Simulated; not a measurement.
## AlN (P6_3mc): G0W0 under other settings

A base run on AlN (P6_3mc), then changed inputs.

Program: an electronic-structure code. Level of theory: G0W0 on PBE, plane waves, PAW; PAW set soft_1. Results are calculated unless marked as measured.

The database entry behind the starting cell differs from later determinations by our own check (inner coordinate u about 0.002 short), so it need not match the best structure at ambient conditions.

## Step 1: Starting point

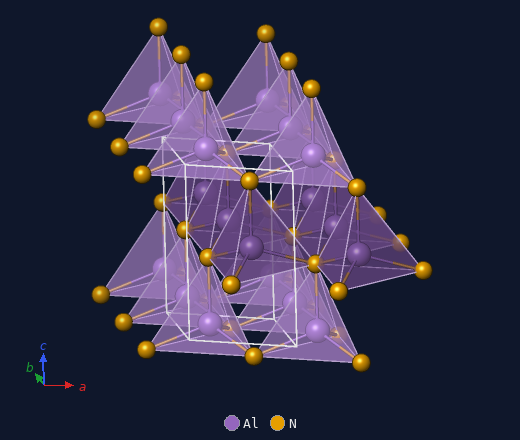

The cell as given, slightly off an axis (aluminium purple, nitrogen orange). 2×3×1 cells are drawn. Some periodic images of atoms are drawn too.

The cell and positions come from the Crystallography Open Database and are kept as given unless a step says otherwise.

## Step 2: The base run: 6×6×4 mesh, 94 empty bands, screening to 100 eV, PAW set soft_1 files

G0W0 replaces the xc potential by the self-energy, built once from these orbitals. Only a window of levels is corrected, while the sums run over the empty bands that the input names. This step takes PAW set soft_1 files.

input.yaml reads:

```yaml
crystal:
  lattice:
    - [3.113, 0.0, 0.0]
    - [-1.5565, 2.695937082, 0.0]
    - [0.0, 0.0, 4.981]
  atoms:
    - { symbol: Al, position: [0.3333333333, 0.6666666667, 0.0] }
    - { symbol: Al, position: [0.6666666667, 0.3333333333, 0.5] }
    - { symbol: "N", position: [0.3333333333, 0.6666666667, 0.38] }
    - { symbol: "N", position: [0.6666666667, 0.3333333333, 0.88] }
kpoints:
  mp_grid: { grid: [6, 6, 4] }
hamiltonian:
  xc: pbe
  pseudopotentials: { kind: paw, paw: { folder: soft_1 } }
scf:
  occupations: { method: fixed }
gw:
  n_empty_bands: 94
  ecut_chi: 100
  qp_bands: [v2, c2]
  qp_kpoints: band_edges
  screening: { model: contour_deformation }
```

The run is started by

```console
$ dft run input.yaml --threads 3 --pin off --max-ram 92160MiB --backend cuda --events-out ev --progress --plain --runs-dir out --devices 1 --max-vram 13GiB
```

Numbers of over 12 decimals in the logs are rounded to 6 here.

The log of the run:

```text
GPUs: using 1 of 1 available (devices: 1).
Engine: dft, x86_64-unknown-linux-gnu
Pseudopotentials: kind: paw
Pseudopotential: Al, paw, valence charge 3, recommended cutoff 420 eV (normal), soft_1/Al.paw
Pseudopotential: N, paw, valence charge 5, recommended cutoff 420 eV (normal), soft_1/N.paw
Functional definition: PBE
  parameter kappa = 0.804
  parameter beta = 0.066725
  exchange = pbe_x(kappa = kappa, mu = beta*pi^2/3)
  correlation = pbe_c(beta = beta)
device memory: the entry about to start is reckoned to put 0.5 GiB on a device that reports 37.4 GiB free (of which the cap on the GPU budget leaves the run 13.0 GiB)
GPU FFT provider: cuFFT
GPU libraries: cuBLAS 13.8.2, cuFFT 12.4.0, cuSOLVER 12.3.4
Crystal: 4 atoms, lattice volume = 41.803 Å³
Basis set: ecut = 420 eV, 809 PW (Γ)
Bands: 12, of which v1, the nominal top of the filled ones, is band 8 counted from 1 (7 counted from 0)
Symmetry: 12 space group operations
Space group: P63mc (ITA 186), of the structure as read, at distance tolerance 3.5e-5 Å
k-points: 21 of 144 (time reversal used)
Non-local potential: Al, projectors of the file, l = 0: 2, l = 1: 2, l = 2: 1
Non-local potential: N, projectors of the file, l = 0: 2, l = 1: 2, l = 2: 1
PAW form: soft (Blöchl's): semilocal exchange-correlation on the pseudo side does not see the compensation charge
PAW one-centre angular grid: Al, 110 points (default); XC on 64 Gauss nodes
PAW one-centre angular grid: N, 110 points (default); XC on 64 Gauss nodes
Initial density: superposition of atomic densities (chi_scale 0.1, normalization cell, long waves kept (reshape's long-wave potential 0.00 eV rms))
Initial wavefunctions: pseudopotential atomic-orbital guess
GPU buffer pool allocated for 20736 grid points (all kernels)
GPU transforms: local potential and band sums: pruned to the plane-wave sphere, on 24×24×36
Functional: x = pbe(κ = 0.804, μ = 0.219515), c = pbe(β = 0.066725)
SCF iter   1: F=—  HF=-1851.407366 eV  |F-HF|=—  |Δ(HF+E_count)|=         —  Δρ=1.39e-1  dr2=9.84e0  ethr=3.10e-3  ⟨swp⟩=4.8  Hψ=1366  notcnv=0  defer=10
preconditioner: auto → none  [insulator: Δε(μ)=5.473 eV  Ē_g=14.253 eV  n_scr=2 (ndim 8)  ℏωp=23.0 eV  f_vac=0.000  ε∞_Penn≈3.6]
SCF iter   2: F=—  HF=-1848.928367 eV  |F-HF|=—  |Δ(HF+E_count)|=    2.48e0  Δρ=7.66e-2  dr2=1.45e0  ethr=3.10e-3  ⟨swp⟩=3.0  Hψ=755  notcnv=0  defer=37
SCF iter   3: F=—  HF=-1848.520590 eV  |F-HF|=—  |Δ(HF+E_count)|=   4.08e-1  Δρ=2.33e-2  dr2=1.15e-1  ethr=3.10e-3  ⟨swp⟩=2.3  Hψ=614  notcnv=0  defer=38
SCF iter   4: F=—  HF=-1848.508347 eV  |F-HF|=—  |Δ(HF+E_count)|=   1.22e-2  Δρ=1.38e-3  dr2=3.99e-4  ethr=7.19e-4  ⟨swp⟩=2.0  Hψ=294  notcnv=0  defer=42
[...]
E_nonlocal   = 89.108486
  E_hartree    = 155.484674
  E_xc         = -198.151116
  E_vxc        = -214.040176  (∫ρ·V_xc dr)
  E_paw        = -1195.749342  (= ΣΔE_a)
  E_vpaw       = -48.209650  (= ΣTr[D̂ρ^β])
  E_aug_tail   = 0.001782  (compensation charges beyond the density's cutoff)
  E_ewald      = -591.663270
  E_smearing   = -0.000000  (= −TS)
  E_closure    = 0.000000  (closes the sum)
  Σ components = -1848.508205   (vs F -1848.508205, Δ=0.00e0)
--- Band table (eV; the first three rows and the last of 21) ---
  k-point 0: bands = [... 4 lower, 6.2847, 6.9331, 6.9331, 7.1126, 11.3260, 13.7812, 17.7273, 18.2821]
  k-point 1: bands = [... 4 lower, 6.3749, 6.3749, 6.8333, 6.8333, 12.2816, 13.8987, 17.3977, 18.2493]
  k-point 2: bands = [... 4 lower, 6.5992, 6.5992, 6.5992, 6.5992, 13.5800, 13.5800, 17.4644, 17.4644]
  k-point 20: bands = [... 4 lower, 3.2960, 3.2960, 6.3358, 6.3358, 14.5445, 14.5445, 14.9799, 14.9799]
--- G₀W₀: contour deformation, 6 samples at zero and on the imaginary axis and 2 off it, 144 q-points, 94 empty bands' worth ---
  eigenvalues of the whole cell's RPA ε∞ on this k-mesh (on a slab, of 1 + 4πα/V) = 4.2302, 4.2302, 4.3820; static W/v taken at q = 0 is 0.233998
  bands read: the sum over 102 bands ends inside a degenerate multiplet in 2 slots, whose members it reads at an even weight; the widest, k=0: bands 102 to 103 (counted from 1) at 1/2 each
  gw.qp_kpoints: band_edges: 15 of 21 stored k-points solved, in 1 pass; an edge of the gap read off the rows below is read off those points alone
    valence top: of the k-points left out ik 13 came nearest to being solved in a further pass, in band 8 (counted from 1, as in the quasiparticle table): it holds the edge there only if its correction is more favourable than any solved in that band by at least 0.533 eV; those differ by 0.310 eV
    conduction bottom: of the k-points left out ik 16 came nearest to being solved in a further pass, in band 9 (counted from 1, as in the quasiparticle table): it holds the edge there only if its correction is more favourable than any solved in that band by at least 1.281 eV; those differ by 0.500 eV
    ik  band        ε_KS         Σx   Σc(E_QP)       V_xc       Z   E_QP_lin       E_QP  E_QP is
     0     7      6.9331   -21.7172     3.3367   -17.6723  0.7845     6.2204     6.2249  root
     0     8      7.1126   -21.7778     3.2893   -17.8132  0.7846     6.4332     6.4373  root
     0     9     11.3260    -9.8000    -3.8038   -14.4586  0.8187    12.1856    12.1808  root
     0    10     13.7812    -7.9362    -4.3423   -13.2051  0.8241    14.7145    14.7078  root
     1     7      6.8333   -21.7205     3.3677   -17.6285  0.7840     6.1042     6.1090  root
     1     8      6.8333   -21.7205     3.3677   -17.6285  0.7840     6.1042     6.1090  root
     1     9     12.2816   -10.1396    -3.8648   -14.9413  0.8124    13.2248    13.2185  root
     1    10     13.8987    -8.2310    -4.3634   -13.5497  0.8200    14.8613    14.8540  root
[...]
20     7      6.3358   -21.7364     3.4741   -17.4712  0.7813     5.5385     5.5447  root
    20     8      6.3358   -21.7364     3.4741   -17.4712  0.7813     5.5385     5.5447  root
    20     9     14.5445    -6.8458    -4.4833   -12.2056  0.8062    15.4287    15.4211  root
    20    10     14.5445    -6.8458    -4.4833   -12.2056  0.8062    15.4287    15.4211  root
[key lines of the parts left out:]
SCF converged after 7 iterations
Free energy (F): -1848.508205 eV
Fermi energy:    7.112566 eV
```

Wall time 14 s (1 × NVIDIA H100 80GB HBM3 (shared by 6 runs) with 3 threads of AMD EPYC 7R13 (Zen 3), shared host); peak memory 1 GiB; 9.8 s of CPU time.

This step gave:

```
bands summed                                 : 102
RPA ε∞ on this mesh (eigenvalues)            : 4.230, 4.230, 4.382
plane waves in the screening matrix          : 99
q-points in the mesh                         : 144
G0W0 gap on the mesh                         : 5.744 eV
k of the valence top                         : 0, 0, 0
k of the conduction bottom                   : 0, 0, 0
starting gap on the mesh                     : 4.213 eV
Z at the valence top                         : 0.7846
Z at the conduction bottom                   : 0.8187
least direct G0W0 gap on the computed points : 5.744 eV
```

The gap on the mesh goes from 4.21 eV to 5.74 eV, a correction of +1.53 eV. Between the two edge states, bare exchange in place of the xc potential would open the gap by 8.62 eV, and correlation takes back 7.09 eV.

## Step 3: Variant: potentials

Other atomic data (norm-conserving) test the pseudisation: the cutoff goes from 420 to 1240 eV, with the same valence electrons.

This step: G0W0 on PBE, plane waves, norm-conserving pseudopotentials.

input.yaml, as its differences from that of step 2:

```diff
@@ -14,3 +14,3 @@
   xc: pbe
-  pseudopotentials: { kind: paw, paw: { folder: soft_1 } }
+  pseudopotentials: { kind: nc }
 scf:
```

The log of the run:

```text
GPUs: using 1 of 1 available (devices: 1).
[...]
GPU FFT provider: cuFFT
GPU libraries: cuBLAS 13.8.2, cuFFT 12.4.0, cuSOLVER 12.3.4
Crystal: 4 atoms, lattice volume = 41.803 Å³
Basis set: ecut = 1240 eV, 4127 PW (Γ)
Bands: 12, of which v1, the nominal top of the filled ones, is band 8 counted from 1 (7 counted from 0)
[... 1 set-up line as in the run before ...]
[...]
k-points: 21 of 144 (time reversal used)
[...]
GPU buffer pool allocated for 77760 grid points (all kernels)
[...]
SCF iter   1: F=—  HF=-932.054432 eV  |F-HF|=—  |Δ(HF+E_count)|=         —  Δρ=1.46e-1  dr2=1.03e1  ethr=3.10e-3  ⟨swp⟩=4.8  Hψ=1445  notcnv=0  defer=40
[...]
SCF iter   6: F=-929.124263 eV  HF=-929.124263 eV  |F-HF|=3.08e-9  |Δ(HF+E_count)|=   3.83e-6  Δρ=1.14e-5  dr2=3.53e-8  ethr=6.25e-10  ⟨swp⟩=5.1  Hψ=1667  notcnv=0
SCF 1 converged in 6 iterations: F = -929.124263 eV  dr2 = 3.53e-8
[...]
0     7      6.9195   -21.7149     3.3330   -17.6853  0.7844     6.2185     6.2229  root
     0     8      7.0993   -21.7768     3.2866   -17.8259  0.7845     6.4311     6.4350  root
     0     9     11.3135    -9.7787    -3.8016   -14.4361  0.8186    12.1741    12.1692  root
     0    10     13.7466    -7.9221    -4.3401   -13.2043  0.8241    14.6956    14.6887  root
     1     7      6.8191   -21.7180     3.3641   -17.6409  0.7839     6.1015     6.1062  root
     1     8      6.8191   -21.7180     3.3641   -17.6409  0.7839     6.1015     6.1062  root
     1     9     12.2675   -10.1231    -3.8631   -14.9236  0.8124    13.2112    13.2049  root
     1    10     13.8667    -8.2180    -4.3606   -13.5442  0.8201    14.8399    14.8323  root
[...]
20     7      6.3163   -21.7325     3.4738   -17.4755  0.7813     5.5270     5.5331  root
    20     8      6.3163   -21.7325     3.4738   -17.4755  0.7813     5.5270     5.5331  root
    20     9     14.5312    -6.8435    -4.4944   -12.2354  0.8060    15.4367    15.4287  root
    20    10     14.5312    -6.8435    -4.4944   -12.2354  0.8060    15.4367    15.4287  root
[key lines of the parts left out:]
SCF converged after 6 iterations
Free energy (F): -929.124263 eV
Fermi energy:    7.099311 eV
```

Wall time 23 s (1 × NVIDIA H100 80GB HBM3 (shared by 6 runs) with 3 threads); peak memory 1.2 GiB.

The G0W0 gap on the mesh is 5.734 eV.

Against the base:

| setting | base | variant |
| --- | --- | --- |
| files | PAW set soft_1 | norm-conserving |

| quantity | variant | base |
| --- | --- | --- |
| starting gap on the mesh | 4.214 | 4.213 |
| G0W0 gap on the mesh | 5.734 | 5.744 |
| least direct G0W0 gap on the computed points | 5.734 | 5.744 |
| Z at the valence top | 0.785 | 0.785 |
| Z at the conduction bottom | 0.819 | 0.819 |

## Step 4: Variant: potentials

This step: G0W0 on PBE, plane waves, PAW.

input.yaml, as its differences from that of step 3:

```diff
@@ -14,3 +14,3 @@
   xc: pbe
-  pseudopotentials: { kind: nc }
+  pseudopotentials: { kind: paw, source: dft }
 scf:
```

The log of the run:

```text
GPUs: using 1 of 1 available (devices: 1).
[...]
GPU FFT provider: cuFFT
GPU libraries: cuBLAS 13.8.2, cuFFT 12.4.0, cuSOLVER 12.3.4
Crystal: 4 atoms, lattice volume = 41.803 Å³
Basis set: ecut = 900 eV, 2587 PW (Γ)
Bands: 20, of which v1, the nominal top of the filled ones, is band 16 counted from 1 (15 counted from 0)
[... 1 set-up line as in the run before ...]
[...]
k-points: 21 of 144 (time reversal used)
[...]
GPU buffer pool allocated for 51200 grid points (all kernels)
[...]
SCF iter   1: F=—  HF=-5637.380532 eV  |F-HF|=—  |Δ(HF+E_count)|=         —  Δρ=1.21e-1  dr2=6.66e0  ethr=3.10e-3  ⟨swp⟩=5.1  Hψ=1956  notcnv=0  defer=40
[...]
SCF iter   7: F=-5635.650730 eV  HF=-5635.650730 eV  |F-HF|=5.19e-8  |Δ(HF+E_count)|=   6.38e-7  Δρ=1.48e-5  dr2=7.35e-8  ethr=3.13e-10  ⟨swp⟩=7.0  Hψ=2291  notcnv=0
SCF 1 converged in 7 iterations: F = -5635.650730 eV  dr2 = 7.35e-8
[...]
0    15      8.5679   -21.7248     3.3301   -17.6925  0.7862     7.8612     7.8656  root
     0    16      8.7466   -21.7864     3.2829   -17.8336  0.7863     8.0728     8.0767  root
     0    17     12.9675    -9.7655    -3.8440   -14.4177  0.8203    13.7799    13.7757  root
     0    18     15.4100    -7.8902    -4.4159   -13.1710  0.8258    16.2806    16.2749  root
     1    15      8.4676   -21.7300     3.3610   -17.6501  0.7857     7.7441     7.7488  root
     1    16      8.4676   -21.7300     3.3610   -17.6501  0.7857     7.7441     7.7488  root
     1    17     13.9206   -10.1106    -3.9005   -14.9075  0.8141    14.8226    14.8169  root
     1    18     15.5280    -8.1911    -4.4275   -13.5160  0.8218    16.4317    16.4254  root
[...]
20    15      7.9655   -21.7610     3.4689   -17.5013  0.7831     7.1687     7.1748  root
    20    16      7.9655   -21.7610     3.4689   -17.5013  0.7831     7.1687     7.1748  root
    20    17     16.1829    -6.8415    -4.5246   -12.2269  0.8078    17.0510    17.0437  root
    20    18     16.1829    -6.8415    -4.5246   -12.2269  0.8078    17.0510    17.0437  root
[key lines of the parts left out:]
SCF converged after 7 iterations
Free energy (F): -5635.650730 eV
Fermi energy:    8.746617 eV
```

It took 22 s on 1 × NVIDIA H100 80GB HBM3 (shared by 6 runs) with 3 threads; peak memory 1.2 GiB.

The G0W0 gap on the mesh is 5.699 eV.

Against the base:

| setting | base | variant |
| --- | --- | --- |
| files | PAW set soft_1 | hard PAW |

| quantity | variant | base |
| --- | --- | --- |
| starting gap on the mesh | 4.221 | 4.213 |
| G0W0 gap on the mesh | 5.699 | 5.744 |
| least direct G0W0 gap on the computed points | 5.699 | 5.744 |
| Z at the valence top | 0.786 | 0.785 |
| Z at the conduction bottom | 0.820 | 0.819 |

## Step 5: Variant: frequency model

A plasmon pole stands in for the full frequency dependence of the screening; this run shows what that costs in accuracy.

This step: G0W0 on PBE, plane waves, PAW; PAW set soft_1.

input.yaml, as its differences from that of step 4:

```diff
@@ -14,3 +14,3 @@
   xc: pbe
-  pseudopotentials: { kind: paw, source: dft }
+  pseudopotentials: { kind: paw, paw: { folder: soft_1 } }
 scf:
@@ -22,2 +22,2 @@
   qp_kpoints: band_edges
-  screening: { model: contour_deformation }
+  screening: { model: godby_needs }
```

The log of the run:

```text
GPUs: using 1 of 1 available (devices: 1).
[...]
GPU FFT provider: cuFFT
GPU libraries: cuBLAS 13.8.2, cuFFT 12.4.0, cuSOLVER 12.3.4
Crystal: 4 atoms, lattice volume = 41.803 Å³
Basis set: ecut = 420 eV, 809 PW (Γ)
Bands: 12, of which v1, the nominal top of the filled ones, is band 8 counted from 1 (7 counted from 0)
[... 1 set-up line as in the run before ...]
[...]
k-points: 21 of 144 (time reversal used)
[...]
GPU buffer pool allocated for 20736 grid points (all kernels)
[...]
SCF iter   1: F=—  HF=-1851.407366 eV  |F-HF|=—  |Δ(HF+E_count)|=         —  Δρ=1.39e-1  dr2=9.84e0  ethr=3.10e-3  ⟨swp⟩=4.8  Hψ=1366  notcnv=0  defer=10
[...]
SCF iter   7: F=-1848.508205 eV  HF=-1848.508205 eV  |F-HF|=1.96e-9  |Δ(HF+E_count)|=   7.05e-8  Δρ=2.65e-6  dr2=1.58e-9  ethr=6.25e-10  ⟨swp⟩=4.1  Hψ=1133  notcnv=0
SCF 1 converged in 7 iterations: F = -1848.508205 eV  dr2 = 1.58e-9
[...]
0     7      6.9331   -21.7172     3.3862   -17.6723  0.7924     6.2718     6.2744  root
     0     8      7.1126   -21.7778     3.3404   -17.8132  0.7923     6.4860     6.4883  root
     0     9     11.3260    -9.8000    -3.7898   -14.4586  0.8229    12.1984    12.1948  root
     0    10     13.7812    -7.9362    -4.3254   -13.2051  0.8293    14.7291    14.7247  root
     1     7      6.8333   -21.7205     3.4161   -17.6285  0.7921     6.1546     6.1574  root
     1     8      6.8333   -21.7205     3.4161   -17.6285  0.7921     6.1546     6.1574  root
     1     9     12.2816   -10.1396    -3.8423   -14.9413  0.8177    13.2455    13.2409  root
     1    10     13.8987    -8.2310    -4.3437   -13.5497  0.8259    14.8788    14.8736  root
[...]
20     7      6.3358   -21.7364     3.5173   -17.4712  0.7907     5.5843     5.5879  root
    20     8      6.3358   -21.7364     3.5173   -17.4712  0.7907     5.5843     5.5879  root
    20     9     14.5445    -6.8458    -4.4392   -12.2056  0.8172    15.4706    15.4652  root
    20    10     14.5445    -6.8458    -4.4392   -12.2056  0.8172    15.4706    15.4652  root
[key lines of the parts left out:]
SCF converged after 7 iterations
Free energy (F): -1848.508205 eV
Fermi energy:    7.112566 eV
```

Wall time 16 s (1 × NVIDIA H100 80GB HBM3 (shared by 6 runs) with 3 threads); peak memory 1.1 GiB; 21 s of CPU time.

The G0W0 gap on the mesh is 5.706 eV.

Against the base:

| setting | base | variant |
| --- | --- | --- |
| frequency model | contour deformation | plasmon pole |

| quantity | variant | base |
| --- | --- | --- |
| starting gap on the mesh | 4.213 | 4.213 |
| G0W0 gap on the mesh | 5.706 | 5.744 |
| least direct G0W0 gap on the computed points | 5.706 | 5.744 |
| Z at the valence top | 0.792 | 0.785 |
| Z at the conduction bottom | 0.823 | 0.819 |

## Step 6: Summary of results

```json
{"base": "5.74 eV, 14 s", "potentials": "5.70 eV, 22 s", "frequency model": "5.71 eV, 16 s"}
```

What this shows: Potentials: the gap moves by −0.01 eV (the plane-wave cutoff goes from 420 to 1240 eV). Potentials: the gap moves by −0.04 eV (the plane-wave cutoff goes from 420 to 900 eV). Frequency model: the gap moves by −0.04 eV. All runs here use a coarse mesh and modest cutoffs; they test settings and are not final values.

[Paths, hosts, dates, memory and timing lines, banners, echoed tables and standing remarks are left out of the program output.]

[Logs are printed without paths, hosts, clocks, repeated set-up lines and the standing remarks that a program may print on its own settings, such as how far it seeks lower states.]

[Runs of the session that timed out or met a known fault of the program may be left out.]

[Cells called generated may have been cut or substituted from an entry of the Crystallography Open Database or the Materials Project.]

[Hosts, paths, dates, database ids (printed as entryN), source tags and the programs' standing remarks are cut or masked in the printed files.]
